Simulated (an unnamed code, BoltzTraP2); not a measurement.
# Strain and the band edges of CuCl

Aim: how do the band edges of CuCl move and split under small strains? The cell was relaxed beforehand at this level; its volume lies 9.6 % under that of the starting entry.

Method: DFT LDA, scalar-relativistic, plane waves, PAW, in the unnamed code.

**1. The structure**

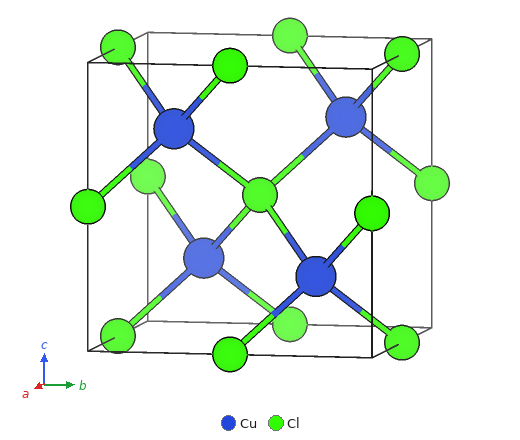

Start, viewed slightly off an axis; copper blue, chlorine green. This picture shows the conventional cell, with its axes. Some periodic images of atoms are drawn too.

**2. Tight relaxation**

The runs that follow take small differences, which need a base closer to rest than an ordinary relaxation gives.

input.yaml reads:

```yaml
crystal:
  lattice:
    - [1.8422623635, 1.0636305084, 3.0030414299]
    - [-1.8422623635, 1.0636305084, 3.0030414299]
    - [0.0, -2.127261506, 3.0030412566]
  atoms:
    - { symbol: Cu, position: [0.9912879633, 0.9912879633, 0.9912879633] }
    - { symbol: Cl, position: [0.2417120367, 0.2417120367, 0.2417120367] }
kpoints:
  mp_grid: { grid: [9, 9, 9] }
hamiltonian:
  xc: lda
scf:
  occupations: { method: fixed }
output:
  forces: true
  stress: true
  eigenvalues: true
relax:
  adjacent_minimum: "off"
  f_tol: 0.001
  max_steps: 60
  cell: { stress_tol: 0.01 }
```

Launch:

```sh
$ dft run input.yaml --threads 2 --pin off --max-ram 5120MiB --backend cpu --events-out ev --progress --plain --runs-dir out
```

Numbers of over 12 decimals in the logs are rounded to 6 here.

What it wrote:

```text
Engine: dft, aarch64-unknown-linux-gnu
Pseudopotentials: kind: paw
Pseudopotential: Cu, paw, valence charge 19, recommended cutoff 420 eV (normal), Cu.paw
Pseudopotential: Cl, paw, valence charge 7, recommended cutoff 420 eV (normal), Cl.paw
Functional definition: SPW92
  exchange = slater_x
  correlation = pw_c
Crystal: 2 atoms, lattice volume = 35.307 Å³
Basis set: ecut = 420 eV, 701 PW (Γ)
[...]
--- Relaxed structure (4 steps of the walk, 4 accepted, 1 SCFs on fresh bases) ---
  F+E_penalty+E_count = -7600.56790136 eV   max|allowed force component| = 6.074e-5 eV/Å   (the final SCF, on the basis selected at the relaxed cell)
  cell:  # Å, volume = 35.3090 Å³
    - [1.841260, 1.063052, 3.006519]
    - [-1.841260, 1.063052, 3.006519]
    - [0, -2.126104, 3.006519]
  atoms:
    - { symbol: Cu, position: [0.991490, 0.991490, 0.991490] }
    - { symbol: Cl, position: [0.241510, 0.241510, 0.241510] }
[key lines of the parts left out:]
SCF converged after 6 iterations
Free energy (F): -7600.567901 eV
Fermi energy:    8.582765 eV
P = ⅓ Tr σ = 0.0003 GPa (0.003 kbar)
```

Wall time 14 s (2 threads of Arm Neoverse V2, shared host); peak memory 0.35 GiB; 26 s of CPU time.

Relaxation path:

| step | energy less that of the first step (eV) | largest force component (eV/Å) | pressure (GPa) | volume (Å³) |
| --- | --- | --- | --- | --- |
| 1 | 0.0000 | 0.0009 | 0.01 | 35.31 |
| 2 | 0.0000 | 0.0017 | 0.00 | 35.31 |
| 3 | 0.0000 | 0.0030 | 0.00 | 35.31 |
| 4 | 0.0000 | 0.0000 | 0.00 | 35.31 |
| 5* | 0.0000 | 0.0001 | 0.00 | 35.31 |

Relaxation steps marked * repeat the geometry before them on a plane-wave basis chosen anew for their cell, so energy and pressure can jump there.

The run keeps the 6 symmetry operations that it works with, so distortions that break them were not tested.

| cell as run | before | after | change |
| --- | --- | --- | --- |
| a (Å) | 3.680 | 3.682 | +0.1 % |
| b (Å) | 3.680 | 3.682 | +0.1 % |
| c (Å) | 3.680 | 3.682 | +0.1 % |
| α (°) | 60.08 | 60.00 | -0.1 % |
| β (°) | 60.08 | 60.00 | -0.1 % |
| γ (°) | 60.08 | 60.00 | -0.1 % |
| volume (Å³/atom) | 17.65 | 17.65 | +0.0 % |

Final coordinates:

```cif
data_structure
_symmetry_space_group_name_H-M 'P 1'
_symmetry_Int_Tables_number 1
_cell_length_a 3.6823
_cell_length_b 3.6823
_cell_length_c 3.6823
_cell_angle_alpha 60.004
_cell_angle_beta 60.004
_cell_angle_gamma 60.004
_cell_volume 35.31
loop_
_atom_site_label
_atom_site_type_symbol
_atom_site_fract_x
_atom_site_fract_y
_atom_site_fract_z
_atom_site_occupancy
Cu1 Cu 0.99149 0.99149 0.99149 1
Cl2 Cl 0.24151 0.24151 0.24151 1
```

This step gave:

* free energy: -7600.5679 eV
* pressure: 2.85e-4 GPa
* energy per atom: -3800.2840 eV
* volume per atom: 17.65 Å³
* VBM k: 0, 0, 0
* CBM k: 0, 0, 0
* gap on the ground-state mesh: 0.6318 eV
* direct gap on the ground-state mesh: 0.6318 eV

The cell grew by 0.0 % in volume.

**3. Effective masses**

Central differences along 13 directions give the curvature at each extremum. Two step lengths are used, which the caption names.

input.yaml reads:

```yaml
crystal:
  lattice:
    - [1.8412599105, 1.0630517417, 3.0065194026]
    - [-1.8412599105, 1.0630517417, 3.0065194026]
    - [0.0, -2.1261039732, 3.0065192294]
  atoms:
    - { symbol: Cu, position: [0.9914899888, 0.9914899888, 0.9914899888] }
    - { symbol: Cl, position: [0.2415100112, 0.2415100112, 0.2415100112] }
kpoints:
  mp_grid: { grid: [9, 9, 9] }
hamiltonian:
  xc: lda
scf:
  occupations: { method: gaussian, width: 0.01 }
  n_extra_bands: 8
output:
  eigenvalues: true
  eigenstates:
    kpoints:
      - [0.0, 0.0, 0.0]
      - [0.002344365, -0.002344365, 0.0]
      - [0.00135352, 0.00135352, -0.00270704]
      - [0.003828019, 0.003828019, 0.003828019]
      - [0.002614799, -0.000700634, -0.001914166]
      - [0.000700634, -0.002614799, 0.001914166]
      - [0.004364535, 0.001049102, 0.002706818]
      - [-0.001049102, -0.004364535, -0.002706818]
      [... 98 more points cut here ...]
checkpoint:
  read: start.run
  write: ck
  compress: false
  write_wavefunctions: false
  write_every: 100000
```

What it wrote:

```text
[...]
Crystal: 2 atoms, lattice volume = 35.309 Å³
Basis set: ecut = 420 eV, 701 PW (Γ)
Bands: 21, of which v1, the nominal top of the filled ones, is band 13 counted from 1 (12 counted from 0)
Symmetry: 6 space group operations
[...]
k-points: 85 of 729 (time reversal used)
[...]
--- Band table (eV; the first three rows and the last of 85) ---
  k-point 0: bands = [... 9 lower, 6.6009, 8.5826, 8.5828, 8.5828, 9.2146, 15.1235, 15.1235, 15.1248, ... 4 higher]
  k-point 1: bands = [... 9 lower, 6.5910, 8.1628, 8.5033, 8.5034, 9.8384, 14.8691, 15.3117, 15.3127, ... 4 higher]
  k-point 2: bands = [... 9 lower, 6.5846, 7.5958, 8.2998, 8.2999, 10.7777, 14.6126, 15.6509, 15.6514, ... 4 higher]
  k-point 84: bands = [... 9 lower, 6.6639, 6.7978, 7.6488, 7.7977, 12.0058, 14.8293, 15.8994, 16.1116, ... 4 higher]
[key lines of the parts left out:]
SCF converged after 3 iterations
Free energy (F): -7600.567901 eV
Fermi energy:    8.898751 eV
```

Elapsed: 5.4 s, on 2 threads; peak memory 0.34 GiB; 11 s of CPU time.

This step gave:

```yaml
gap: 0.6318 eV
least_direct_gap_at_the_extrema: 0.6318 eV
```

Principal masses from central differences at 0.008 and 0.03 1/Å; none where several bands meet, where no mass tensor could be fitted or where the gap at the point is too small for a parabola. Band extrema:

| band | point | k1 | k2 | k3 | valleys in the zone | degeneracy | E - E_VBM (eV) | direct gap there (eV) | m1 (m_e) | m2 (m_e) | m3 (m_e) | DOS mass of one valley (m_e) | conductivity mass (m_e) | non-parabolicity (1/eV) |
| --- | --- | --- | --- | --- | --- | --- | --- | --- | --- | --- | --- | --- | --- | --- |
| conduction | Γ | 0 | 0 | 0 | 1 | 1 | 0.6318 | 0.6318 | 0.201 | 0.201 | 0.201 | 0.201 | 0.201 | - |
| valence | Γ | 0 | 0 | 0 | 1 | 3 | 0 | 0.6318 | - | - | - | - | - | - |

The refined gap is 0.632 eV, within a few meV of the value on the ground-state mesh. The valence top is threefold here, which spin–orbit coupling would split.

**4. Strained cell: uniform, +0.5 %**

Uniform scaling of the cell gives the volume potentials and the stiffness against it.

The cell differs from the one that the last finished run ended in (a 3.682 → 3.701 Å, b 3.682 → 3.701 Å, c 3.682 → 3.701 Å).

input.yaml reads:

```yaml
crystal:
  lattice:
    - [1.8504662101, 1.0683670004, 3.0215519996]
    - [-1.8504662101, 1.0683670004, 3.0215519996]
    - [0.0, -2.1367344931, 3.0215518255]
  atoms:
    - { symbol: Cu, position: [0.9914899888, 0.9914899888, 0.9914899888] }
    - { symbol: Cl, position: [0.2415100112, 0.2415100112, 0.2415100112] }
kpoints:
  mp_grid: { grid: [8, 8, 8] }
hamiltonian:
  xc: lda
scf:
  occupations: { method: gaussian, width: 0.01 }
  n_extra_bands: 8
output:
  forces: true
  stress: true
  eigenvalues: true
  eigenstates: { kpoints: [[0.0, 0.0, 0.0], [0.0, 0.0, 0.0]] }
  write_potential: true
  volumetric_format: npy
relax:
  adjacent_minimum: "off"
  f_tol: 0.002
  max_steps: 30
```

What it wrote:

```text
[...]
k-point 64: bands = [... 9 lower, 6.5245, 6.5962, 7.6343, 7.6343, 11.2747, 15.3897, 15.3897, 15.4797, ... 4 higher]
--- Relaxed structure (1 steps of the walk, 1 accepted, 0 SCFs on fresh bases) ---
  F+E_penalty+E_count = -7600.56597397 eV   max|allowed force component| = 6.101e-5 eV/Å
  atoms:
    - { symbol: Cu, position: [0.991490, 0.991490, 0.991490] }
    - { symbol: Cl, position: [0.2415100112, 0.2415100112, 0.241510] }
[key lines of the parts left out:]
SCF converged after 7 iterations
Free energy (F): -7600.565974 eV
Fermi energy:    8.657125 eV
P = ⅓ Tr σ = -1.0704 GPa (-10.704 kbar)
```

The job ended after 3.3 s (2 threads; peak memory 0.34 GiB; 6.3 s of CPU time).

No atom moved by 0.005 Å in the relaxation.

From the run's Fermi level; bands 1 to 13 are filled. Levels at the listed points:

| k1 | k2 | k3 | band 11 (eV) | band 12 (eV) | band 13 (eV) | band 14 (eV) | band 15 (eV) | band 16 (eV) |
| --- | --- | --- | --- | --- | --- | --- | --- | --- |
| 0 | 0 | 0 | -0.2989 | -0.2987 | -0.2987 | 0.2985 | 6.25 | 6.25 |
| 0 | 0 | 0 | -0.2989 | -0.2987 | -0.2987 | 0.2985 | 6.25 | 6.25 |

The pressure is -1.07 GPa.

**5. Strained cell: uniform, -0.5 %**

The same strain reversed: the difference of the two runs gives the linear term.

The cell differs from the one that the last finished run ended in (a 3.701 → 3.664 Å, b 3.701 → 3.664 Å, c 3.701 → 3.664 Å).

Edit input.yaml of step 4 so:

```diff
@@ -2,5 +2,5 @@
   lattice:
-    - [1.8504662101, 1.0683670004, 3.0215519996]
-    - [-1.8504662101, 1.0683670004, 3.0215519996]
-    - [0.0, -2.1367344931, 3.0215518255]
+    - [1.832053611, 1.057736483, 2.9914868055]
+    - [-1.832053611, 1.057736483, 2.9914868055]
+    - [0.0, -2.1154734534, 2.9914866332]
   atoms:
```

What it wrote:

```text
[...]
Crystal: 2 atoms, lattice volume = 34.782 Å³
Basis set: ecut = 420 eV, 645 PW (Γ)
Bands: 21, of which v1, the nominal top of the filled ones, is band 13 counted from 1 (12 counted from 0)
Symmetry: 6 space group operations
[...]
k-points: 65 of 512 (time reversal used)
[...]
k-point 64: bands = [... 9 lower, 6.8574, 6.9348, 8.0399, 8.0399, 11.7759, 15.8401, 15.8401, 16.0694, ... 4 higher]
--- Relaxed structure (1 steps of the walk, 1 accepted, 0 SCFs on fresh bases) ---
  F+E_penalty+E_count = -7600.56588967 eV   max|allowed force component| = 5.924e-5 eV/Å
  atoms:
    - { symbol: Cu, position: [0.9914899888, 0.9914899888, 0.9914899888] }
    - { symbol: Cl, position: [0.241510, 0.241510, 0.241510] }
[key lines of the parts left out:]
SCF converged after 7 iterations
Free energy (F): -7600.565890 eV
Fermi energy:    9.146089 eV
P = ⅓ Tr σ = 1.1622 GPa (11.622 kbar)
```

The job ended after 2.8 s (2 threads; peak memory 0.34 GiB).

No atom moved by 0.005 Å in the relaxation.

From the run's Fermi level; bands 1 to 13 are filled. Levels at the listed points:

| k1 | k2 | k3 | band 11 (eV) | band 12 (eV) | band 13 (eV) | band 14 (eV) | band 15 (eV) | band 16 (eV) |
| --- | --- | --- | --- | --- | --- | --- | --- | --- |
| 0 | 0 | 0 | -0.3339 | -0.3337 | -0.3337 | 0.3336 | 6.198 | 6.198 |
| 0 | 0 | 0 | -0.3339 | -0.3337 | -0.3337 | 0.3336 | 6.198 | 6.198 |

The pressure is 1.16 GPa.

**6. Strained cell: along z, +0.5 %**

A stretch along z gives the potentials and stresses for that axis.

The cell differs from the one that the last finished run ended in (a 3.664 → 3.695 Å, b 3.664 → 3.695 Å, c 3.664 → 3.695 Å, α 60.0 → 59.8°, β 60.0 → 59.8°, γ 60.0 → 59.8°).

Edit input.yaml of step 5 so:

```diff
@@ -2,5 +2,5 @@
   lattice:
-    - [1.832053611, 1.057736483, 2.9914868055]
-    - [-1.832053611, 1.057736483, 2.9914868055]
-    - [0.0, -2.1154734534, 2.9914866332]
+    - [1.8412599105, 1.0630517417, 3.0215519996]
+    - [-1.8412599105, 1.0630517417, 3.0215519996]
+    - [0.0, -2.1261039732, 3.0215518255]
   atoms:
```

What it wrote:

```text
[...]
Crystal: 2 atoms, lattice volume = 35.485 Å³
Basis set: ecut = 420 eV, 713 PW (Γ)
Bands: 21, of which v1, the nominal top of the filled ones, is band 13 counted from 1 (12 counted from 0)
Symmetry: 6 space group operations
[...]
k-points: 65 of 512 (time reversal used)
[...]
k-point 64: bands = [... 9 lower, 6.6310, 6.6956, 7.7590, 7.7590, 11.4706, 15.5745, 15.5745, 15.6519, ... 4 higher]
--- Relaxed structure (4 steps of the walk, 4 accepted, 0 SCFs on fresh bases) ---
  F+E_penalty+E_count = -7600.56751285 eV   max|allowed force component| = 1.008e-3 eV/Å
  atoms:
    - { symbol: Cu, position: [0.992050, 0.992050, 0.992050] }
    - { symbol: Cl, position: [0.240950, 0.240950, 0.240950] }
[key lines of the parts left out:]
SCF converged after 3 iterations
Free energy (F): -7600.567513 eV
Fermi energy:    8.820671 eV
P = ⅓ Tr σ = -0.3673 GPa (-3.673 kbar)
```

Wall time 9 s (2 threads); peak memory 0.35 GiB; 18 s of CPU time.

Step by step:

| step | energy less that of the first step (eV) | largest force component (eV/Å) |
| --- | --- | --- |
| 1 | 0.0000 | 0.0280 |
| 2 | 0.0000 | 0.0247 |
| 3 | -0.0001 | 0.0010 |
| 4 | -0.0001 | 0.0010 |

The run keeps the 6 symmetry operations that it works with, so distortions that break them were not tested.

The relaxed structure:

```xyz
2
Lattice="1.8413 1.0631 3.0216 -1.8413 1.0631 3.0216 0.0000 -2.1261 3.0216" Properties=species:S:1:pos:R:3 pbc="T T T"
Cu    0.0000    0.0000    8.9926
Cl    0.0000    0.0000    2.1841
```

From the run's Fermi level; bands 1 to 13 are filled. Levels at the listed points:

| k1 | k2 | k3 | band 11 (eV) | band 12 (eV) | band 13 (eV) | band 14 (eV) | band 15 (eV) | band 16 (eV) |
| --- | --- | --- | --- | --- | --- | --- | --- | --- |
| 0 | 0 | 0 | -0.3165 | -0.3165 | -0.307 | 0.307 | 6.18 | 6.257 |
| 0 | 0 | 0 | -0.3165 | -0.3165 | -0.307 | 0.307 | 6.18 | 6.257 |

From the first step to the last the energy fell by 0.000 eV, and the largest move was 0.005 Å (Cu1 and 1 other atom alike).

**7. Strained cell: along z, -0.5 %**

The opposite sign, so that central differences cancel the even orders.

The cell differs from the one that the last finished run ended in (a 3.695 → 3.670 Å, b 3.695 → 3.670 Å, c 3.695 → 3.670 Å, α 59.8 → 60.2°, β 59.8 → 60.2°, γ 59.8 → 60.2°).

Edit input.yaml of step 6 so:

```diff
@@ -2,5 +2,5 @@
   lattice:
-    - [1.8412599105, 1.0630517417, 3.0215519996]
-    - [-1.8412599105, 1.0630517417, 3.0215519996]
-    - [0.0, -2.1261039732, 3.0215518255]
+    - [1.8412599105, 1.0630517417, 2.9914868055]
+    - [-1.8412599105, 1.0630517417, 2.9914868055]
+    - [0.0, -2.1261039732, 2.9914866332]
   atoms:
```

What it wrote:

```text
[...]
Crystal: 2 atoms, lattice volume = 35.132 Å³
Basis set: ecut = 420 eV, 699 PW (Γ)
Bands: 21, of which v1, the nominal top of the filled ones, is band 13 counted from 1 (12 counted from 0)
Symmetry: 6 space group operations
[...]
k-points: 65 of 512 (time reversal used)
[...]
k-point 64: bands = [... 9 lower, 6.7487, 6.8324, 7.9106, 7.9106, 11.5764, 15.6522, 15.6522, 15.8928, ... 4 higher]
--- Relaxed structure (4 steps of the walk, 4 accepted, 0 SCFs on fresh bases) ---
  F+E_penalty+E_count = -7600.56750063 eV   max|allowed force component| = 8.519e-4 eV/Å
  atoms:
    - { symbol: Cu, position: [0.990956, 0.990956, 0.990956] }
    - { symbol: Cl, position: [0.242044, 0.242044, 0.242044] }
[key lines of the parts left out:]
SCF converged after 3 iterations
Free energy (F): -7600.567501 eV
Fermi energy:    8.982162 eV
P = ⅓ Tr σ = 0.3763 GPa (3.763 kbar)
```

The job ended after 8.9 s (2 threads; peak memory 0.34 GiB).

Hardly anything moved in the relaxation; the energy changed by under 0.2 meV an atom.

From the run's Fermi level; bands 1 to 13 are filled. Levels at the listed points:

| k1 | k2 | k3 | band 11 (eV) | band 12 (eV) | band 13 (eV) | band 14 (eV) | band 15 (eV) | band 16 (eV) |
| --- | --- | --- | --- | --- | --- | --- | --- | --- |
| 0 | 0 | 0 | -0.3301 | -0.3202 | -0.3202 | 0.3201 | 6.188 | 6.188 |
| 0 | 0 | 0 | -0.3301 | -0.3202 | -0.3202 | 0.3201 | 6.188 | 6.188 |

[end of part 1 of 2]

[Launcher and loader lines and one remark on files are left out of these logs.]

[Logs are printed without paths, hosts, clocks, repeated set-up lines and the standing remarks that a program may print on its own settings, such as how far it seeks lower states.]

[Hosts, paths, dates, database ids (printed as entryN), source tags and the programs' standing remarks are cut or masked in the printed files.]
